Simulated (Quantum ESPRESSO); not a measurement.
# AlNi: vibrational entropy S against temperature, fitted and tested on a withheld row

The database entry behind the starting cell differs from later determinations by our own check (about 0.2 % short), so it need not match the best structure at ambient conditions.

System: AlNi, 1 Al and 1 Ni in the cell, space group Pm-3m. Cell as run: a = 2.893, b = 2.893, c = 2.893 Å, angles 90.0, 90.0, 90.0°, 2 atoms. From the study “AlNi (Pm-3m): from the cell to the phonon bands”.

Method: DFT PBE, scalar-relativistic, plane waves, GBRV ultrasoft pseudopotentials (Quantum ESPRESSO 7.5). Settings shared by all rows: cutoff 45 Ry, 12×12×12 k-mesh, Marzari-Vanderbilt occupations, smearing width 0.02 Ry, 3×3×3 q-mesh, acoustic sum rule “crystal”, DOS mesh 16×16×16. This run has no spin polarisation, although Ni can carry a moment. These are harmonic frequencies at zero temperature: anharmonic shifts and linewidths and thermal expansion are left out. The runs are without spin polarisation, although the cell has an odd electron count or an open d or f shell, so a magnetic state was not tested. The q mesh stands for a supercell only 8.7 Å across, so branches between the solved wavevectors are rough.

Harmonic thermodynamic functions per atom, summed over the density of states scaled to three modes an atom; melting is ignored.

Computed values, one withheld:

```
temperature (K)  vibrational entropy S (J/mol-atom/K)
              0                                  0.00
             50                                  1.47
            100                                  6.92
            200                                 18.21
            300                                 26.84
            400                                 33.46
            500                                 38.76
            600                                 43.16
            700                                     ?
            800                                 50.19
            900                                 53.08
           1000                                 55.68
```

**Question.** Fit the rows given and predict the vibrational entropy S at temperature = 700 K.

**Law.** At high temperature the harmonic entropy is S = 3R [ln(T/θ₀) + 1] + b/T², with kθ₀ the geometric mean of ħω, so S − 3R ln T is a straight line in 1/T² (3R = 24.943 J/(mol K), T in K). Only rows from 300 K up are used. In symbols, S − 3R ln T = c0 + c1 (10⁴/T²), with vibrational entropy S in J/mol-atom/K.

**Fit.** Least squares on 7 rows: the means are 0.0399084 for 10⁴/T² and -116.263 for S − 3R ln T; the sums about the means are Sxx = 0.00797109 and Sxy = 0.0938972. So c1 = Sxy/Sxx = 11.7797 and c0 = -116.263 − c1 × 0.0399084 = -116.733.

```
temperature (K)    10⁴/T²  S − 3R ln T  computed     fit  computed − fit
            300   0.11111    -115.4317     26.84  26.848          -0.008
            400    0.0625    -115.9875     33.46  33.451           0.009
            500      0.04    -116.2535     38.76  38.752           0.008
            600  0.027778    -116.4012     43.16  43.155           0.005
            800  0.015625    -116.5469     50.19  50.188           0.002
            900  0.012346    -116.5949     53.08  53.087          -0.007
           1000      0.01    -116.6229     55.68  55.688          -0.008
```

The intercept is 3R (1 − ln θ₀), so θ₀ = exp(1 − c0/3R) = 293 K, or 204 cm⁻¹.

**Prediction.** At temperature = 700 K, 10⁴/T² = 0.020408, the fit gives S − 3R ln T = -116.4926, so the law predicts 46.914 J/mol-atom/K. The computed value is 46.91 J/mol-atom/K, within one unit of its last digit of the prediction. The row lies between fitted rows, so this is an interpolation.

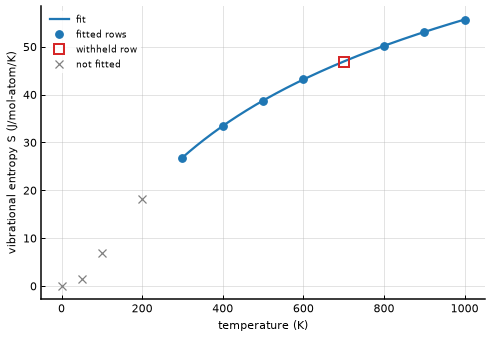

The rows, the fitted law and the withheld row.

Measured cost of this study's runs, whether or not they are used above (PBE, AlNi, 2 atoms, k-mesh 12×12×12, cutoff 45 Ry, q-mesh 3×3×3), on shared hosts:

| program | run | hardware | wall time |
| --- | --- | --- | --- |
| Quantum ESPRESSO's ph.x | phonons by linear response | 4 MPI ranks of Arm Neoverse V1 | 23 min |
| Quantum ESPRESSO's matdyn.x | phonon density of states, Eliashberg function | 1 thread of Arm Neoverse V1 | 20 s |

Each time is that of one step. Some steps read the files of earlier runs, which need not all be listed here.

[Host names and launcher messages were left out of these logs when they were recorded.]

[Logs are printed without paths, hosts, clocks, repeated set-up lines and the standing remarks that a program may print on its own settings, such as how far it seeks lower states.]

[Hosts, paths, dates, database ids (printed as entryN), source tags and the programs' standing remarks are cut or masked in the printed files.]
